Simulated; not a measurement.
**Run report: Co, geometry relaxation (part 1 of 2)**

- system: Co (P6₃/mmc, 2 atoms in the cell)
- method: DFT r2SCAN, scalar-relativistic, plane waves, PAW, spin-polarised

The structure derives from a Materials Project entry. Figures and captions count atoms from 1; the log counts them from 0 in places.

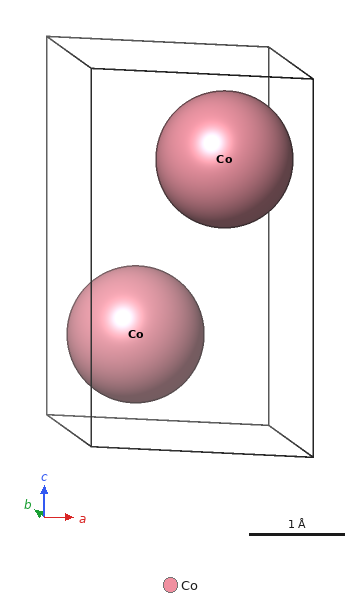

*The starting structure (spheres-only view of the cell of the calculation, seen slightly off an axis).*

## Input
```yaml
crystal:
  lattice:
    - [2.4719999, 0.0, 0.0]
    - [-1.23599995, 2.14081471, 0.0]
    - [0.0, 0.0, 4.02114408]
  atoms:
    - { symbol: Co, position: [0.33333333, 0.66666667, 0.25], spin: 2.06 }
    - { symbol: Co, position: [0.66666667, 0.33333333, 0.75], spin: 2.06 }
basis:
  ecutwfc: 500
kpoints:
  mp_grid: { grid: [18, 18, 10] }
hamiltonian:
  xc: r2scan
scf:
  occupations: { method: gaussian, width: 0.1 }
output:
  forces: true
  stress: true
  eigenvalues: true
  populations: true
  write_density: true
  write_potential: true
  elf: true
  volumetric_format: npy
magnetization:
  spin_polarized: true
relax:
  adjacent_minimum: "off"
  f_tol: 0.005
  max_steps: 80
  cell: { stress_tol: 0.05 }
```

Launched with:
```bash
dft run input.yaml --threads 8 --pin off --max-ram 20480MiB --backend cpu --events-out ev --progress --plain --runs-dir out
```

## Log
```
Engine: dft, x86_64-unknown-linux-gnu
Pseudopotentials: kind: paw
Pseudopotential: Co, paw, valence charge 17, recommended cutoff 500 eV (meta_gga), Co.paw
Functional definition: r2SCAN
  parameter k0 = 0.174
  parameter k1 = 0.065
  parameter a1 = 4.9479
  exchange = r2scan_x(k0 = k0, k1 = k1, a1 = a1)
  correlation = r2scan_c
Crystal: 2 atoms, lattice volume = 21.280 Å³
Basis set: ecut = 500 eV, 549 PW (Γ), exchange–correlation on 80×80×120 points (64 copies of the dense FFT grid, shifted against one another)
Bands: 24, of which v1, the nominal top of the filled ones, is band 17 counted from 1 (16 counted from 0)
Symmetry: 24 space group operations
Space group: P63/mmc (ITA 194), of the structure as read, at distance tolerance 2.8e-5 Å
Magnetic group: BNS 194.263 (UNI 1493), of the structure as read, at distance tolerance 2.8e-5 Å
k-points: 222 of 3240
Non-local potential: Co, projectors of the file, l = 0: 3, l = 1: 2, l = 2: 3, l = 3: 1
PAW form: soft (Blöchl's): semilocal exchange-correlation on the pseudo side does not see the compensation charge
PAW frozen core: Co, regenerated for the run's functional (the file was generated under x = pbe(κ = 0.804, μ = 0.2195149727645171), c = pbe(β = 0.06672455060314922))
PAW one-centre angular grid: Co, 590 points (default); XC on 160 Gauss nodes
Initial density: superposition of atomic densities (chi_scale 0.1, normalization cell)
Starting moments: Σ|m| = 4.12 μB on 2 of 2 sites
Initial wavefunctions: pseudopotential atomic-orbital guess
Functional: x = r2scan, c = r2scan; τ floored in thin density (d = 2e-4 eV/Å³)
SCF iter   1: F=—  HF=-10262.156116 eV  |F-HF|=—  |Δ(HF+E_count)|=         —  Δρ=1.04e-1 (↑2.68e-2 ↓1.04e-1)  dr2=2.12e0  dr2_τ=1.72e-2  dr2_m=3.14e-1  M=3.828 μB ∫|m|=4.067 μB  β_m=1.00  ethr=3.10e-3  ⟨swp⟩=5.3  Hψ=39836  notcnv=0
Mixer restart at iter 1: flushing history
preconditioner: auto → none  [metal: Δε(μ)=0.004 eV  Ē_g=11.295 eV  σ=0.100 eV  W_gap=0.02  n_scr=8 (ndim 8)  ℏωp=34.2 eV  f_vac=0.000  D(μ)=1.37/eV (n_scr^D=22)  sad-step TF]
SCF iter   2: F=—  HF=-10261.732854 eV  |F-HF|=—  |Δ(HF+E_count)|=   4.23e-1  Δρ=2.49e-2 (↑8.95e-3 ↓2.49e-2)  dr2=1.44e-1  dr2_τ=1.86e-2  dr2_m=2.71e-2  M=3.738 μB ∫|m|=4.218 μB  β_m=1.00  ethr=3.10e-3  ⟨swp⟩=2.3  Hψ=18889  notcnv=0  defer=858  κ⁻¹=1.0e0(r=1)
SCF iter   3: F=—  HF=-10262.294746 eV  |F-HF|=—  |Δ(HF+E_count)|=         —  Δρ=8.53e-3 (↑7.08e-3 ↓8.53e-3)  dr2=1.34e-2  dr2_τ=8.27e-4  dr2_m=3.37e-4  M=3.671 μB ∫|m|=4.266 μB  β_m=1.00  ethr=4.23e-4  ⟨swp⟩=2.1  Hψ=14844  notcnv=0  defer=861
Mixer restart at iter 3: flushing history
SCF iter   4: F=—  HF=-10262.608060 eV  |F-HF|=—  |Δ(HF+E_count)|=   3.13e-1  Δρ=8.25e-3 (↑5.41e-3 ↓8.25e-3)  dr2=1.26e-2  dr2_τ=4.68e-4  dr2_m=6.29e-4  M=3.638 μB ∫|m|=4.249 μB  β_m=1.00  ethr=3.95e-5  ⟨swp⟩=2.5  Hψ=20608  notcnv=0  defer=856  κ⁻¹=1.0e0(r=1)
SCF iter   5: F=—  HF=-10262.729776 eV  |F-HF|=—  |Δ(HF+E_count)|=   1.22e-1  Δρ=7.25e-3 (↑4.46e-3 ↓7.25e-3)  dr2=1.05e-2  dr2_τ=3.59e-4  dr2_m=5.31e-4  M=3.625 μB ∫|m|=4.239 μB  β_m=1.00  ethr=3.71e-5  ⟨swp⟩=2.4  Hψ=17175  notcnv=0  defer=858  κ⁻¹=4.6e-2(r=2)
SCF iter   6: F=—  HF=-10263.014854 eV  |F-HF|=—  |Δ(HF+E_count)|=   2.85e-1  Δρ=4.02e-3 (↑2.04e-3 ↓4.02e-3)  dr2=4.60e-3  dr2_τ=1.48e-5  dr2_m=2.62e-4  M=3.566 μB ∫|m|=4.187 μB  β_m=1.00  ethr=3.10e-5  ⟨swp⟩=2.1  Hψ=20563  notcnv=0  defer=858  κ⁻¹=3.0e-3(r=3)
SCF iter   7: F=—  HF=-10263.046076 eV  |F-HF|=—  |Δ(HF+E_count)|=   3.12e-2  Δρ=1.74e-3 (↑9.57e-4 ↓1.74e-3)  dr2=9.05e-4  dr2_τ=3.69e-6  dr2_m=4.84e-5  M=3.548 μB ∫|m|=4.168 μB  β_m=1.00  ethr=1.35e-5  ⟨swp⟩=2.1  Hψ=19470  notcnv=0  defer=851  κ⁻¹=7.6e-4(r=4)
SCF iter   8: F=—  HF=-10263.058272 eV  |F-HF|=—  |Δ(HF+E_count)|=   1.22e-2  Δρ=2.49e-4 (↑2.49e-4 ↓1.68e-4)  dr2=2.40e-6  dr2_τ=3.17e-7  dr2_m=6.75e-6  M=3.528 μB ∫|m|=4.149 μB  β_m=1.00  ethr=2.66e-6  ⟨swp⟩=2.0  Hψ=19489  notcnv=0  defer=857  κ⁻¹=4.9e-4(r=5)
SCF iter   9: F=—  HF=-10263.058186 eV  |F-HF|=—  |Δ(HF+E_count)|=   8.66e-5  Δρ=2.23e-4 (↑1.64e-4 ↓2.23e-4)  dr2=3.31e-6  dr2_τ=1.87e-7  dr2_m=6.24e-6  M=3.529 μB ∫|m|=4.149 μB  β_m=1.00  ethr=7.05e-9  ⟨swp⟩=2.4  Hψ=18821  notcnv=0  defer=857  κ⁻¹=2.2e-5(r=6)
SCF iter  10: F=—  HF=-10263.058523 eV  |F-HF|=—  |Δ(HF+E_count)|=   3.38e-4  Δρ=1.29e-4 (↑1.04e-4 ↓1.29e-4)  dr2=7.19e-7  dr2_τ=3.26e-8  dr2_m=2.36e-6  M=3.526 μB ∫|m|=4.146 μB  β_m=1.00  ethr=7.05e-9  ⟨swp⟩=2.6  Hψ=19938  notcnv=0  defer=858  κ⁻¹=1.0e-5(r=7)
SCF iter  11: F=—  HF=-10263.058639 eV  |F-HF|=—  |Δ(HF+E_count)|=   1.15e-4  Δρ=8.05e-5 (↑3.71e-5 ↓8.05e-5)  dr2=4.54e-7  dr2_τ=8.07e-9  dr2_m=5.53e-7  M=3.524 μB ∫|m|=4.143 μB  β_m=1.00  ethr=2.12e-9  ⟨swp⟩=2.6  Hψ=20020  notcnv=0  defer=858  κ⁻¹=2.8e-6(r=8)
SCF iter  12: F=—  HF=-10263.058661 eV  |F-HF|=—  |Δ(HF+E_count)|=   2.22e-5  Δρ=2.24e-5 (↑1.47e-5 ↓2.24e-5)  dr2=5.79e-8  dr2_τ=3.58e-9  dr2_m=6.42e-9  M=3.522 μB ∫|m|=4.141 μB  β_m=1.00  ethr=1.33e-9  ⟨swp⟩=2.5  Hψ=19461  notcnv=0  defer=858  κ⁻¹=5.6e-7(r=8)
SCF iter  13: F=—  HF=-10263.058661 eV  |F-HF|=—  |Δ(HF+E_count)|=   3.20e-7  Δρ=1.40e-5 (↑1.40e-5 ↓1.10e-5)  dr2=5.62e-8  dr2_τ=4.01e-10  dr2_m=1.21e-9  M=3.522 μB ∫|m|=4.141 μB  β_m=1.00  ethr=1.70e-10  ⟨swp⟩=2.0  Hψ=18317  notcnv=0  defer=858  κ⁻¹=2.5e-7(r=8)
SCF iter  14: F=—  HF=-10263.058661 eV  |F-HF|=—  |Δ(HF+E_count)|=   1.93e-8  Δρ=4.87e-6 (↑4.87e-6 ↓4.09e-6)  dr2=2.47e-9  dr2_τ=8.37e-11  dr2_m=1.27e-9  M=3.522 μB ∫|m|=4.141 μB  β_m=1.00  ethr=1.65e-10  ⟨swp⟩=2.4  Hψ=15941  notcnv=0  defer=858  κ⁻¹=2.3e-7(r=8)
SCF iter  15: F=—  HF=-10263.058661 eV  |F-HF|=—  |Δ(HF+E_count)|=   5.28e-9  Δρ=3.51e-6 (↑3.17e-6 ↓3.51e-6)  dr2=8.21e-10  dr2_τ=4.70e-11  dr2_m=1.29e-9  M=3.522 μB ∫|m|=4.141 μB  β_m=1.00  ethr=7.26e-12  ⟨swp⟩=2.1  Hψ=17804  notcnv=0  defer=858  κ⁻¹=1.5e-7(r=8)
SCF iter  16: F=-10263.058661 eV  HF=-10263.058661 eV  |F-HF|=8.25e-9  |Δ(HF+E_count)|=   6.68e-8  Δρ=8.06e-6 (↑2.94e-6 ↓8.06e-6)  dr2=1.50e-8  dr2_τ=4.68e-11  dr2_m=1.58e-9  M=3.522 μB ∫|m|=4.141 μB  ethr=2.41e-12  ⟨swp⟩=9.2  Hψ=69412  notcnv=0
SCF 1 converged in 16 iterations: F = -10263.058661 eV  dr2 = 1.50e-8
  greatest PAW one-centre occupation: 1.004 electrons in one spin orbital (limit 2), on the Co atom at site 1 (counted from 0), in its partial waves of l = 1
relax step   1: F+E_penalty+E_count = -10263.05866126 eV  Δ(F+E_penalty+E_count) = +0.000e0 eV  max|allowed force component| = 2.776e-17 eV/Å  Δτ_max = 0.0000 Å  P = -0.092 GPa  Ω = 21.280 Å³  (16 SCF iters, dr2 threshold 1.00e-7 eV, accepted)
Crystal: 2 atoms, lattice volume = 21.276 Å³
Initial density: handed on by an earlier stage of this run
Starting moments: Σ|m| = 4.12 μB on 2 of 2 sites; this step starts from the density that it was given
Initial wavefunctions: those handed on with the density
iter 1 solved again at ethr=5.41e-9 eV; its pass at ethr=3.10e-3 eV (dr2=1.84e-6 eV) is discarded
SCF iter   1: F=—  HF=-10263.058674 eV  |F-HF|=—  |Δ(HF+E_count)|=         —  Δρ=8.29e-5 (↑8.29e-5 ↓7.36e-5)  dr2=2.27e-6  dr2_τ=5.17e-6  dr2_m=4.09e-7  M=3.522 μB ∫|m|=4.140 μB  β_m=1.00  ethr=5.41e-9  ⟨swp⟩=2.6  Hψ=51926  notcnv=0
preconditioner: auto → none  [metal: Δε(μ)=0.004 eV  Ē_g=11.774 eV  σ=0.100 eV  W_gap=0.02  n_scr=2 (ndim 8)  ℏωp=34.2 eV  f_vac=0.000  D(μ)=1.64/eV (n_scr^D=22)]
SCF iter   2: F=—  HF=-10263.058685 eV  |F-HF|=—  |Δ(HF+E_count)|=   1.09e-5  Δρ=2.93e-5 (↑2.73e-5 ↓2.93e-5)  dr2=2.11e-7  dr2_τ=9.35e-9  dr2_m=1.80e-8  M=3.522 μB ∫|m|=4.140 μB  β_m=1.00  ethr=5.41e-9  ⟨swp⟩=2.0  Hψ=18262  notcnv=0  κ⁻¹=1.0e0(r=1)
SCF iter   3: F=—  HF=-10263.058685 eV  |F-HF|=—  |Δ(HF+E_count)|=   4.62e-7  Δρ=2.46e-5 (↑1.61e-5 ↓2.46e-5)  dr2=1.03e-7  dr2_τ=1.83e-9  dr2_m=7.85e-9  M=3.521 μB ∫|m|=4.140 μB  β_m=1.00  ethr=6.20e-10  ⟨swp⟩=2.5  Hψ=16750  notcnv=0  κ⁻¹=5.9e-3(r=2)
SCF iter   4: F=—  HF=-10263.058686 eV  |F-HF|=—  |Δ(HF+E_count)|=   4.93e-7  Δρ=1.64e-5 (↑1.03e-5 ↓1.64e-5)  dr2=3.72e-8  dr2_τ=5.43e-10  dr2_m=4.82e-9  M=3.521 μB ∫|m|=4.140 μB  β_m=1.00  ethr=3.03e-10  ⟨swp⟩=2.2  Hψ=15635  notcnv=0  κ⁻¹=1.4e-3(r=3)
SCF iter   5: F=—  HF=-10263.058686 eV  |F-HF|=—  |Δ(HF+E_count)|=   3.37e-7  Δρ=9.71e-6 (↑5.75e-6 ↓9.71e-6)  dr2=1.58e-8  dr2_τ=1.92e-10  dr2_m=2.03e-9  M=3.521 μB ∫|m|=4.140 μB  β_m=1.00  ethr=1.10e-10  ⟨swp⟩=2.4  Hψ=17295  notcnv=0  κ⁻¹=1.3e-4(r=4)
SCF iter   6: F=-10263.058686 eV  HF=-10263.058686 eV  |F-HF|=1.79e-8  |Δ(HF+E_count)|=   1.79e-7  Δρ=1.23e-5 (↑5.52e-6 ↓1.23e-5)  dr2=4.21e-8  dr2_τ=7.77e-11  dr2_m=3.00e-9  M=3.521 μB ∫|m|=4.140 μB  ethr=4.65e-11  ⟨swp⟩=5.3  Hψ=59466  notcnv=0
SCF 2 converged in 6 iterations: F = -10263.058686 eV  dr2 = 4.21e-8
relax step   2: F+E_penalty+E_count = -10263.05868617 eV  Δ(F+E_penalty+E_count) = -2.491e-5 eV  max|allowed force component| = 1.850e-17 eV/Å  Δτ_max = 0.0000 Å  P = -0.053 GPa  Ω = 21.276 Å³  energy of the carried Pulay correction = +4.090e-6 eV  (6 SCF iters, dr2 threshold 2.00e-7 eV, accepted)
Crystal: 2 atoms, lattice volume = 21.270 Å³
iter 1 solved again at ethr=1.02e-8 eV; its pass at ethr=3.10e-3 eV (dr2=3.47e-6 eV) is discarded
SCF iter   1: F=—  HF=-10263.058675 eV  |F-HF|=—  |Δ(HF+E_count)|=         —  Δρ=1.17e-4 (↑1.17e-4 ↓1.13e-4)  dr2=4.46e-6  dr2_τ=1.21e-5  dr2_m=1.04e-6  M=3.520 μB ∫|m|=4.139 μB  β_m=1.00  ethr=1.02e-8  ⟨swp⟩=3.1  Hψ=55779  notcnv=0
preconditioner: auto → none  [metal: Δε(μ)=0.004 eV  Ē_g=11.775 eV  σ=0.100 eV  W_gap=0.02  n_scr=2 (ndim 8)  ℏωp=34.2 eV  f_vac=0.000  D(μ)=1.64/eV (n_scr^D=22)]
SCF iter   2: F=—  HF=-10263.058701 eV  |F-HF|=—  |Δ(HF+E_count)|=   2.57e-5  Δρ=4.59e-5 (↑3.99e-5 ↓4.59e-5)  dr2=4.83e-7  dr2_τ=1.83e-8  dr2_m=4.30e-8  M=3.520 μB ∫|m|=4.139 μB  β_m=1.00  ethr=1.02e-8  ⟨swp⟩=2.0  Hψ=18260  notcnv=0  κ⁻¹=1.0e0(r=1)
SCF iter   3: F=—  HF=-10263.058702 eV  |F-HF|=—  |Δ(HF+E_count)|=   9.96e-7  Δρ=3.79e-5 (↑2.51e-5 ↓3.79e-5)  dr2=2.40e-7  dr2_τ=3.76e-9  dr2_m=1.81e-8  M=3.520 μB ∫|m|=4.139 μB  β_m=1.00  ethr=1.42e-9  ⟨swp⟩=2.3  Hψ=16128  notcnv=0  κ⁻¹=5.9e-3(r=2)
SCF iter   4: F=—  HF=-10263.058703 eV  |F-HF|=—  |Δ(HF+E_count)|=   1.06e-6  Δρ=2.40e-5 (↑1.60e-5 ↓2.40e-5)  dr2=7.68e-8  dr2_τ=1.12e-9  dr2_m=9.16e-9  M=3.520 μB ∫|m|=4.139 μB  β_m=1.00  ethr=7.06e-10  ⟨swp⟩=2.5  Hψ=16801  notcnv=0  κ⁻¹=1.4e-3(r=3)
SCF iter   5: F=—  HF=-10263.058704 eV  |F-HF|=—  |Δ(HF+E_count)|=   6.47e-7  Δρ=1.39e-5 (↑8.78e-6 ↓1.39e-5)  dr2=2.94e-8  dr2_τ=4.25e-10  dr2_m=3.92e-9  M=3.520 μB ∫|m|=4.139 μB  β_m=1.00  ethr=2.26e-10  ⟨swp⟩=2.3  Hψ=16893  notcnv=0  κ⁻¹=1.4e-4(r=4)
SCF iter   6: F=-10263.058704 eV  HF=-10263.058704 eV  |F-HF|=2.86e-8  |Δ(HF+E_count)|=   3.24e-7  Δρ=1.66e-5 (↑7.42e-6 ↓1.66e-5)  dr2=7.61e-8  dr2_τ=1.53e-10  dr2_m=5.61e-9  M=3.519 μB ∫|m|=4.139 μB  ethr=8.64e-11  ⟨swp⟩=5.5  Hψ=60823  notcnv=0
SCF 3 converged in 6 iterations: F = -10263.058704 eV  dr2 = 7.61e-8
relax step   3: F+E_penalty+E_count = -10263.05870396 eV  Δ(F+E_penalty+E_count) = -1.778e-5 eV  max|allowed force component| = 9.252e-18 eV/Å  Δτ_max = 0.0000 Å  P = -0.004 GPa  Ω = 21.270 Å³  energy of the carried Pulay correction = +9.492e-6 eV  (6 SCF iters, dr2 threshold 1.35e-7 eV, accepted)
Initial wavefunctions: pseudopotential atomic-orbital guess (no wavefunctions were taken with the density)
iter 1 solved again at ethr=4.35e-9 eV; its pass at ethr=3.10e-3 eV (dr2=1.48e-6 eV) is discarded
```

Time and hardware: the r2SCAN cell relaxation behind this (2 atoms in its input) needed 9.4 s (wall time) on 8 threads of AMD EPYC 9R45 (Zen 5), with a peak memory of 0.68 GiB. The host was shared with other jobs. The program was a development build.
